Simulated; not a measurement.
# AlS (doublet): correlated methods under varied settings at distance Al1–S2 = 2.032 Å

What do other methods and options give for AlS (doublet) at this geometry, and how long do they take?

Method: the settings change from run to run; program: unnamed code, Gaussian basis.

28 further runs of the same task are left out: 2 for a known fault of the program, 25 that didn't finish, 1 set aside as unsound or not needed.

## Step 1: The system

The geometry derives from a PBE0/def2-TZVP stationary point (not a proven minimum). One bond is set to the value named and the two fragments are kept rigid.

2 atoms, charge 0, spin multiplicity 2.

Atoms are counted from 1 here; the program's logs count them from 0.

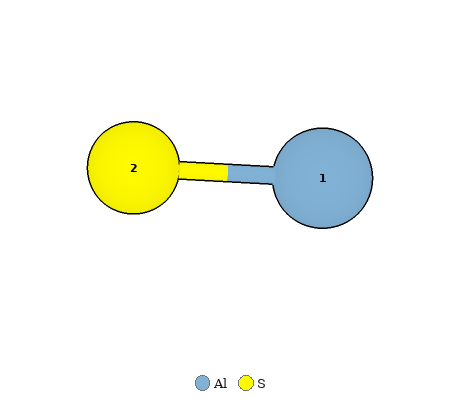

The geometry (aluminium light blue, sulfur yellow); atoms are numbered from 1 in the order of the file.

## Step 2: HF/6-31++G**

The input, in.yaml:

```yaml
crystal:
  periodic: [false, false, false]
  atoms:
    - {symbol: Al, position_ang: [0.000000, 0.000000, 0.000000]}
    - {symbol: S, position_ang: [0.000000, 0.000000, 2.031600]}
basis:
  gaussian: {orbitals: "6-31++G**", point_charges: [{charge: 1.00, position_ang: [3.078, -0.926, -0.675]}]}
magnetization: {spin_polarized: true, initial_magnetization: 1}
hamiltonian: {xc: hf}
scf: {lower_state_search: full}
output: {orbitals: {seedname: orbitals}}
```

Started as:

```sh
$ dft run in.yaml --threads 1 --pin off --events-out ev --progress --plain --max-ram 2393MiB
```

What it wrote:

```text
Functional definition: HF
  name "HF"
  cite "Fock, Z. Phys. 61, 126 (1930) doi:10.1007/BF01340294"
  parent pbe
  exchange = exact_x
  correlation = 0
373 factors; integrals over basis functions are off by at most 1.2e-3 eV
mean field evaluation 1: about -17397.7655 eV, gradient 1.3e1 eV
mean field evaluation 2: about -17397.7864 eV, gradient 1.3e1 eV
mean field evaluation 4: about -17399.3786 eV, gradient 1.6e0 eV
mean field evaluation 8: about -17399.4614 eV, gradient 5.1e-1 eV
mean field evaluation 16: about -17399.7139 eV, gradient 1.1e-1 eV
mean field evaluation 32: about -17399.6447 eV, gradient 2.8e-1 eV
mean field evaluation 64: about -17399.6522 eV, gradient 1.9e-1 eV
mean field evaluation 96: about -17399.7110 eV, gradient 1.8e-1 eV
mean field evaluation 128: about -17399.2664 eV, gradient 4.7e-1 eV
mean field evaluation 160: about -17399.5315 eV, gradient 6.8e-2 eV
mean field evaluation 192: about -17375.3197 eV, gradient 9.2e1 eV
mean field evaluation 224: about -17399.5322 eV, gradient 6.9e-5 eV
mean field evaluation 256: about -17399.5322 eV, gradient 3.6e-3 eV
mean field evaluation 288: about -17394.1587 eV, gradient 2.5e1 eV
mean field evaluation 320: about -17399.5325 eV, gradient 2.9e-2 eV
mean field evaluation 352: about -17399.5322 eV, gradient 1.4e-3 eV
mean field -17399.71464781 eV, -639.4277193567 hartree, gradient 7.5e-6 eV, S^2 0.974484; 9 other end points of the search recorded, 0 dependent functions left out
reference -17399.71464781 eV, -639.4277193567 hartree; 15, 14 occupied and 31, 32 virtual orbitals, 373 factors
Total energy: -17399.71464781 eV, -639.4277193567 hartree
```

Wall time 1.5 s (1 thread of INTEL XEON PLATINUM 8581C at 2.10GHz, shared host).

From the report: ⟨S²⟩ of the determinant 0.974 (pure doublet: 0.75).

## Step 3: CCSD on UHF/cc-pVTZ-DK

The input, in.yaml:

```yaml
crystal:
  periodic: [false, false, false]
  atoms:
    - {symbol: Al, position_ang: [0.000000, 0.000000, 0.000000]}
    - {symbol: S, position_ang: [0.000000, 0.000000, 2.031600]}
basis:
  gaussian: {orbitals: cc-pVTZ-DK}
magnetization: {spin_polarized: true, initial_magnetization: 1}
correlation: {method: ccsd, electrons: outside_noble_gas}
```

Same command.

What it wrote, cut to the lines that bear on the results:

```text
Functional definition: HF
  name "HF"
  cite "Fock, Z. Phys. 61, 126 (1930) doi:10.1007/BF01340294"
  parent pbe
[...]
418 factors; integrals over basis functions are off by at most 1.4e-3 eV
[...]
mean field -17442.35719769 eV, -640.9948041607 hartree, gradient 7.6e-6 eV, S^2 0.774481; 13 other end points of the search recorded, 0 dependent functions left out
determinant -17442.35719769 eV, -640.9948041607 hartree, with singles and doubles -17448.76752175 eV, -641.2303792251 hartree
determinant -17441.91078024 eV, -640.9783986219 hartree, with singles and doubles -17448.05248089 eV, -641.2041019579 hartree
determinant -17439.90067399 eV, -640.9045285800 hartree, with singles and doubles -17445.18020634 eV, -641.0985478152 hartree
determinant -17438.97903874 eV, -640.8706591093 hartree, with singles and doubles -17444.98231501 eV, -641.0912754430 hartree
10 core orbitals not correlated: weight in the atoms' cores, before any rotation towards them, 1.000 or more for the frozen orbitals, at most 0.000 for the correlated occupied ones
reference -17442.35719769 eV, -640.9948041607 hartree; 5, 4 occupied and 53, 54 virtual orbitals, 418 factors
second order -5.87418322 eV of doubles, -0.00000000 eV of singles
cycle   1  -6.36231764 eV  change   -1.8e-1 eV  update   2.1e-2
[...]
cycle  10  -6.37685030 eV  change    5.7e-6 eV  update   8.4e-6
Total energy: -17448.73404799 eV, -641.2291490870 hartree
Relativity: scalar
```

It took 5.5 s on 1 thread of INTEL XEON PLATINUM 8581C at 2.10GHz, shared host.

From the report: ⟨S²⟩ of the determinant 0.774 (pure doublet: 0.75); correlation -6.3769 eV; T1 0.027; largest double amplitude 0.05.

## Step 4: CCSDT(Q) on ROHF/6-31G

The input, in.yaml:

```yaml
crystal:
  periodic: [false, false, false]
  atoms:
    - {symbol: Al, position_ang: [0.000000, 0.000000, 0.000000]}
    - {symbol: S, position_ang: [0.000000, 0.000000, 2.031600]}
basis:
  gaussian: {orbitals: 6-31G}
magnetization: {spin_polarized: false, initial_magnetization: 1}
correlation: {method: ccsdt_q, electrons: outside_noble_gas}
accuracy: high
output: {forces: true}
```

The command is unchanged.

What it wrote, cut to the lines that bear on the results:

```text
Functional definition: HF
  name "HF"
  cite "Fock, Z. Phys. 61, 126 (1930) doi:10.1007/BF01340294"
  parent pbe
[...]
518 factors; integrals over basis functions are off by at most 3.0e-9 eV
[...]
mean field -17398.37177348 eV, -639.3783696355 hartree, gradient 9.7e-8 eV, S^2 0.750000; 4 other end points of the search recorded, 0 dependent functions left out
[...]
determinant -17398.37177348 eV, -639.3783696355 hartree, with singles and doubles -17400.99274649 eV, -639.4746886170 hartree
determinant -17397.88989441 eV, -639.3606609063 hartree, with singles and doubles -17399.96611006 eV, -639.4369604242 hartree
10 core orbitals not correlated: weight in the atoms' cores, before any rotation towards them, 1.000 or more for the frozen orbitals, at most 0.000 for the correlated occupied ones
reference -17398.37177348 eV, -639.3783696355 hartree; 5, 4 occupied and 11, 12 virtual orbitals, 518 factors
second order -2.26911706 eV of doubles, -0.04642484 eV of singles
cycle   1  -2.35004580 eV  change   -3.3e-2 eV  update   1.4e-1
[...]
cycle  30  -2.79432632 eV  change  -2.3e-10 eV  update  6.8e-10
perturbative correction 0.00916908 eV, 0.0003369573 hartree
[...]
Total energy: -17401.15693072 eV, -639.4807222763 hartree
Atom 0 at     0.000000     0.000000     0.000000 Å, force    -0.000000     0.000000    -2.425444 eV/Å
Atom 1 at     0.000000     0.000000     2.031600 Å, force     0.000000    -0.000000     2.425444 eV/Å
Dipole moment:     0.000000    -0.000000    -0.792292 e Å
```

Run time: 11 s. Hardware: 1 thread of INTEL XEON PLATINUM 8581C at 2.10GHz, shared host.

From the report: correlation -2.7852 eV; T1 0.041; largest double amplitude 0.08.

## Step 5: CCSDT on UHF/def2-SVPD

The input, in.yaml:

```yaml
crystal:
  periodic: [false, false, false]
  atoms:
    - {symbol: Al, position_ang: [0.000000, 0.000000, 0.000000]}
    - {symbol: S, position_ang: [0.000000, 0.000000, 2.031600]}
basis:
  gaussian: {orbitals: def2-SVPD}
magnetization: {spin_polarized: true, initial_magnetization: 1}
correlation: {method: ccsdt, electrons: valence}
```

Same command.

What it wrote, cut to the lines that bear on the results:

```text
Functional definition: HF
  name "HF"
  cite "Fock, Z. Phys. 61, 126 (1930) doi:10.1007/BF01340294"
  parent pbe
[...]
729 factors; integrals over basis functions are off by at most 1.3e-7 eV
[...]
mean field -17395.00682910 eV, -639.2547102105 hartree, gradient 2.0e-6 eV, S^2 0.768645; 13 other end points of the search recorded, 0 dependent functions left out
determinant -17395.00682910 eV, -639.2547102105 hartree, with singles and doubles -17400.26205612 eV, -639.4478362413 hartree
determinant -17394.49569264 eV, -639.2359262918 hartree, with singles and doubles -17399.49389441 eV, -639.4196068191 hartree
determinant -17392.49632847 eV, -639.1624510137 hartree, with singles and doubles -17396.68259566 eV, -639.3162934957 hartree
determinant -17391.53455240 eV, -639.1271063952 hartree, with singles and doubles -17396.42367968 eV, -639.3067785088 hartree
10 core orbitals not correlated: weight in the atoms' cores, before any rotation towards them, 1.000 or more for the frozen orbitals, at most 0.000 for the correlated occupied ones
reference -17395.00682910 eV, -639.2547102105 hartree; 5, 4 occupied and 36, 37 virtual orbitals, 729 factors
second order -4.79822881 eV of doubles, -0.00000000 eV of singles
cycle   1  -5.01959947 eV  change   -2.2e-1 eV  update   1.1e-1
[...]
cycle  20  -5.58342950 eV  change   -9.7e-8 eV  update   9.1e-7
Total energy: -17400.59025861 eV, -639.4598974601 hartree
```

Run time: 11 s. Hardware: 1 thread of INTEL XEON PLATINUM 8581C at 2.10GHz, shared host.

From the report: ⟨S²⟩ of the determinant 0.769 (pure doublet: 0.75); correlation -5.5834 eV; T1 0.033; largest double amplitude 0.06.

## Step 6: The runs in one table

Where basis and cores are those of an earlier FCI/6-31G run (-17401.1641 eV), and the state is the same kind, the miss against it is given.

```
                               level         correlated  functions  energy (eV)  from FCI (meV)   time
HF/6-31++G** (beside a point charge)                            46  -17399.7146                  1.5 s
              CCSD on UHF/cc-pVTZ-DK  outside noble gas         68  -17448.7340                  5.5 s
              CCSDT(Q) on ROHF/6-31G  outside noble gas         26  -17401.1569             7.2   11 s
              CCSDT on UHF/def2-SVPD            valence         51  -17400.5903                   11 s
```

## Step 7: Summary of results

| quantity | value |
| --- | --- |
| runs | 4 |
| quickest | HF/6-31++G** (beside a point charge), 1.5 s |
| slowest | CCSDT on UHF/def2-SVPD, 11 s |

Total energies in different bases, with other cores or another treatment of relativity can't be set against each other. CCSDT on UHF/def2-SVPD took 7 times as long as HF/6-31++G** (beside a point charge); the jobs differ in more than the method.

Hardware used for the timed runs behind this: one thread of Intel Xeon Platinum 8581C. The machines were shared, and the program was a development build.
